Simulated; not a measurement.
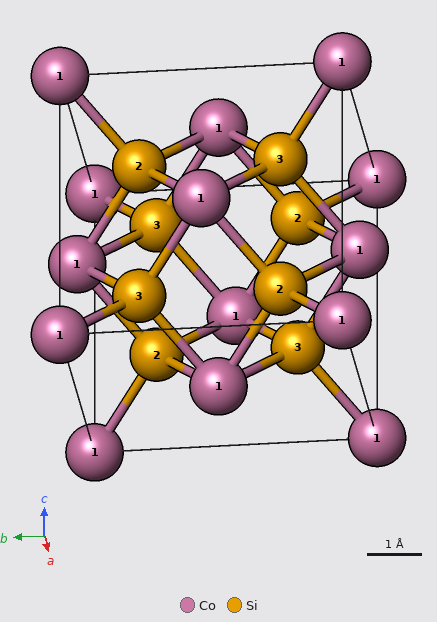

Figure 1. The input geometry (ball-and-stick view of the cell 4 times as large as that of the calculation, set on its symmetry axes, seen at an oblique angle; atoms are numbered from 1 in the order of the input). Near neighbours in the crystal (not all of them lie inside the picture): Co has 8 Si at 2.30 Å; Si has 4 Co at 2.30 Å.

## Single-point calculation of CoSi2 (charge +4)

- system: CoSi2 (Fm-3m, 3 atoms in the cell, total charge +4)
- method: DFT, PBEsol, plane waves, PAW, PAW set soft_1, no spin polarisation

The structure derives from an entry of the Crystallography Open Database. Some settings of this run were made unusual or wrong on purpose. Figures and captions count atoms from 1; the log counts them from 0 in places.

## Output
```
Warning: [file] the record states the generating functional pbe (its physics header spells it `PBE`), which answers neither for hamiltonian.xc's functional nor for the pbesol family's — results may be inconsistent (PPs are generated against a specific XC)
Warning: [file] the record states the generating functional pbe (its physics header spells it `PBE`), which answers neither for hamiltonian.xc's functional nor for the pbesol family's — results may be inconsistent (PPs are generated against a specific XC)
Engine: dft, aarch64-unknown-linux-gnu
Pseudopotentials: kind: paw
Pseudopotential: Co, paw, valence charge 17, recommended cutoff 420 eV (normal), [file]
Pseudopotential: Si, paw, valence charge 4, recommended cutoff 420 eV (normal), [file]
Functional definition: PBEsol
  exchange = pbesol_x
  correlation = pbesol_c
Crystal: 3 atoms, lattice volume = 37.488 Å³
Basis set: ecut = 520 eV, 965 PW (Γ), exchange–correlation on 60×60×60 points (8 copies of the dense FFT grid, shifted against one another)
Bands: 15, of which v1, the nominal top of the filled ones, is band 11 counted from 1 (10 counted from 0)
Symmetry: 48 space group operations
Space group: Fm-3m (ITA 225), of the structure as read, at distance tolerance 3.3e-5 Å
k-points: 104 of 2744
Non-local potential: Co, projectors of the file, l = 0: 3, l = 1: 2, l = 2: 3, l = 3: 1
Non-local potential: Si, projectors of the file, l = 0: 2, l = 1: 2, l = 2: 1
PAW form: soft (Blöchl's): semilocal exchange-correlation on the pseudo side does not see the compensation charge
PAW frozen core: Co, regenerated for the run's functional, and the local potential with it (the file was generated under x = pbe(κ = 0.804, μ = 0.2195149727645171), c = pbe(β = 0.06672455060314922))
PAW frozen core: Si, regenerated for the run's functional, and the local potential with it (the file was generated under x = pbe(κ = 0.804, μ = 0.2195149727645171), c = pbe(β = 0.06672455060314922))
PAW one-centre angular grid: Co, 590 points (default); XC on 64 Gauss nodes
PAW one-centre angular grid: Si, 110 points (default); XC on 64 Gauss nodes
Initial density: superposition of atomic densities (chi_scale 0.1, normalization cell, long waves kept (reshape's long-wave potential 0.00 eV rms))
Initial wavefunctions: pseudopotential atomic-orbital guess
Functional: x = pbesol(κ = 0.804, μ = 0.12345679012345678), c = pbesol(β = 0.046)
SCF iter   1: F=—  HF=-6546.295203 eV  |F-HF|=—  |Δ(HF+E_count)|=         —  Δρ=1.22e0  dr2=4.08e2  ethr=3.10e-3  ⟨swp⟩=6.0  Hψ=9603  notcnv=0
preconditioner: auto → Kerker (q_TF=auto, 2.477 Å⁻¹)  [metal: Δε(μ)=0.051 eV  Ē_g=8.139 eV  σ=0.150 eV  W_gap=0.19  n_scr=14 (ndim 8)  ℏωp=10.5 eV  f_vac=0.000  D(μ)=0.64/eV (n_scr^D=0)]
SCF iter   2: F=—  HF=-6399.728362 eV  |F-HF|=—  |Δ(HF+E_count)|=    1.47e2  Δρ=3.08e-1  dr2=5.70e1  ethr=3.10e-3  ⟨swp⟩=6.9  Hψ=6850  notcnv=0  defer=42
SCF iter   3: F=—  HF=-6377.604257 eV  |F-HF|=—  |Δ(HF+E_count)|=    2.21e1  Δρ=1.78e-1  dr2=4.85e0  ethr=3.10e-3  ⟨swp⟩=4.6  Hψ=5333  notcnv=0  defer=44
SCF iter   4: F=—  HF=-6383.903737 eV  |F-HF|=—  |Δ(HF+E_count)|=    6.30e0  Δρ=1.39e-1  dr2=9.75e0  ethr=3.10e-3  ⟨swp⟩=4.4  Hψ=5300  notcnv=0  defer=34
SCF iter   5: F=—  HF=-6392.914951 eV  |F-HF|=—  |Δ(HF+E_count)|=    9.01e0  Δρ=6.22e-1  dr2=1.13e2  ethr=3.10e-3  ⟨swp⟩=5.5  Hψ=5276  notcnv=0  defer=43  recentre
SCF iter   6: F=—  HF=-6385.244472 eV  |F-HF|=—  |Δ(HF+E_count)|=    7.67e0  Δρ=1.60e-1  dr2=9.23e0  ethr=3.10e-3  ⟨swp⟩=5.0  Hψ=5166  notcnv=0  defer=16
SCF iter   7: F=—  HF=-6384.727807 eV  |F-HF|=—  |Δ(HF+E_count)|=   5.17e-1  Δρ=1.09e-1  dr2=3.74e0  ethr=3.10e-3  ⟨swp⟩=2.0  Hψ=2815  notcnv=0  defer=39
SCF iter   8: F=—  HF=-6384.541252 eV  |F-HF|=—  |Δ(HF+E_count)|=   1.87e-1  Δρ=6.66e-2  dr2=1.36e0  ethr=3.10e-3  ⟨swp⟩=2.6  Hψ=2915  notcnv=0  defer=35
SCF iter   9: F=—  HF=-6384.465311 eV  |F-HF|=—  |Δ(HF+E_count)|=   7.59e-2  Δρ=2.86e-2  dr2=2.60e-1  ethr=3.10e-3  ⟨swp⟩=2.1  Hψ=2714  notcnv=0  defer=29
SCF iter  10: F=—  HF=-6384.446934 eV  |F-HF|=—  |Δ(HF+E_count)|=   1.84e-2  Δρ=3.40e-3  dr2=4.31e-3  ethr=1.24e-3  ⟨swp⟩=2.2  Hψ=1871  notcnv=0  defer=28
SCF iter  11: F=—  HF=-6384.446763 eV  |F-HF|=—  |Δ(HF+E_count)|=   1.71e-4  Δρ=4.36e-4  dr2=9.98e-5  ethr=2.05e-5  ⟨swp⟩=1.6  Hψ=1730  notcnv=0  defer=28
SCF iter  12: F=—  HF=-6384.446781 eV  |F-HF|=—  |Δ(HF+E_count)|=   1.80e-5  Δρ=2.70e-4  dr2=1.92e-5  ethr=4.75e-7  ⟨swp⟩=2.1  Hψ=2272  notcnv=0  defer=28
SCF iter  13: F=—  HF=-6384.446780 eV  |F-HF|=—  |Δ(HF+E_count)|=   1.35e-6  Δρ=2.76e-5  dr2=2.23e-7  ethr=9.12e-8  ⟨swp⟩=1.8  Hψ=1877  notcnv=0  defer=28
SCF iter  14: F=-6384.446780 eV  HF=-6384.446780 eV  |F-HF|=2.92e-9  |Δ(HF+E_count)|=   2.11e-8  Δρ=6.46e-6  dr2=1.29e-8  ethr=4.76e-10  ⟨swp⟩=8.4  Hψ=9910  notcnv=0
SCF 1 converged in 14 iterations: F = -6384.446780 eV  dr2 = 1.29e-8
  greatest PAW one-centre occupation: 1.000 electrons in one spin orbital (limit 2), on the Co atom at site 0 (counted from 0), in its partial waves of l = 0
```

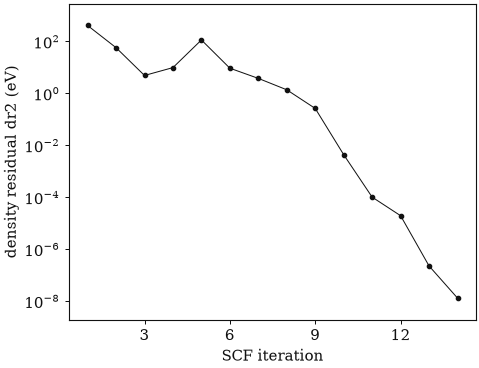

Figure 2. Convergence of the self-consistent field: density residual dr2 against the SCF iteration. The residual falls unevenly and jumps up by a factor of two or more 2 times on the way down.

```
SCF converged after 14 iterations
Free energy (F): -6384.446780 eV
Harris-Foulkes:  -6384.446780 eV  (|F-HF|=2.92e-9)
Internal energy: -6384.417502 eV  (E = F + TS)
E sigma→0 (E₀):  -6384.432141 eV
Entropy (-TS):   -0.029278 eV (-9.759 meV/atom)
Fermi energy:    10.182102 eV
--- Per-component energies (eV) ---
  E_band       = -346.586459
  E_kinetic    = 322.394360
  E_local      = -3846.984738  (includes V_loc(G=0)·N_el)
  E_nonlocal   = 445.900388
  E_hartree    = 1714.067257
  E_xc         = -165.588710
  E_vxc        = -165.294106  (∫ρ·V_xc dr)
  E_paw        = -2517.077583  (= ΣΔE_a)
  E_vpaw       = -530.730171  (= ΣTr[D̂ρ^β])
  E_aug_tail   = -0.000058  (compensation charges beyond the density's cutoff)
  E_ewald      = -2337.379961
  E_core_change = 0.251541  (= ΣΔE_core)
  E_smearing   = -0.029278  (= −TS)
  E_closure    = -0.000000  (closes the sum)
  E_deformation_potential = 86.682367  (in the stress; not in F)
  Σ components = -6384.446780   (vs F -6384.446780, Δ=0.00e0)
--- Forces (eV/Å), atoms counted from 1 ---
  atom   1  Co    -0.00000000     0.00000000     0.00000000
  atom   2  Si    -0.00000000     0.00000000    -0.00000000
  atom   3  Si    -0.00000000    -0.00000000    -0.00000000
  max |Σ_I F_I| component: 3.24e-17 eV/Å
--- Stress (GPa, compression-positive) ---
      107.123248      -0.000000      -0.000000
       -0.000000     107.123248       0.000000
       -0.000000       0.000000     107.123248
  P = ⅓ Tr σ = 107.1232 GPa (1071.232 kbar)
--- Band table (eV; the first three rows and the last of 104) ---
  k-point 0: bands = ["-83.7074", "-47.0258", "-47.0258", "-47.0258", "0.9533", "8.3203", "8.3203", "8.3203", "9.7845", "9.7845", "15.0400", "16.4757", "16.4757", "16.4757", "17.3788"]
  k-point 1: bands = ["-83.7074", "-47.0259", "-47.0258", "-47.0258", "1.0313", "8.2367", "8.3442", "8.3442", "9.7770", "9.7770", "14.6569", "15.9060", "16.1181", "16.1181", "17.7016"]
  k-point 2: bands = ["-83.7074", "-47.0262", "-47.0259", "-47.0259", "1.2641", "7.9933", "8.4108", "8.4108", "9.7606", "9.7606", "13.4683", "15.5378", "15.5378", "15.9245", "17.9564"]
  k-point 103: bands = ["-83.7073", "-47.0276", "-47.0273", "-47.0267", "5.6342", "6.0026", "7.5038", "8.1825", "9.5858", "9.7796", "9.9377", "10.1637", "11.3522", "16.5079", "18.0758"]
```

This output came from the following input.

## Input file
```yaml
crystal:
  lattice:
    - [0.0, 2.6563531747, 2.6563531747]
    - [2.6563531747, 0.0, 2.6563531747]
    - [2.6563531747, 2.6563531747, 0.0]
  atoms:
    - { symbol: Co, position: [0.0, 0.0, 0.0] }
    - { symbol: Si, position: [0.25, 0.25, 0.25] }
    - { symbol: Si, position: [0.75, 0.75, 0.75] }
basis:
  ecutwfc: 520.0
kpoints:
  mp_grid: { grid: [14, 14, 14] }
hamiltonian:
  xc: pbesol
  pseudopotentials: { kind: paw, paw: { folder: soft_1 } }
scf:
  occupations: { method: gaussian, width: 0.15 }
  max_iter: 80
output:
  forces: true
  eigenvalues: true
  stress: true
total_charge: 4
```

Launched with:
```bash
dft run input.yaml --threads 2 --pin off --max-ram 4096MiB --backend cpu --events-out ev --progress --plain --runs-dir out
```

## Outcome

- outcome: converged
- space group (tolerance 0.01 Å): Fm-3m (225)
- electrons treated: 21
- free energy: −6384.4468 eV
- Fermi energy: 10.182 eV
- gap on the k-point mesh: none (metallic)
- pressure: 107.12 GPa
- largest force (length of the vector): under 0.001 eV/Å
- hardware: 2 threads of Arm Neoverse N1, 98 GiB of memory available, shared host
- wall time: 7.8 s (CPU time 15 s)
- peak memory: 0.36 GiB

## Diagnosis

A setting was made wrong on purpose: a charge that the system can't hold (`total_charge`). The cell cannot bind or give up so many electrons; the background charge dominates. The run converged all the same; its numbers are those of the faulty input and shouldn't be used. Warnings of the run: the PAW datasets were made with another functional.
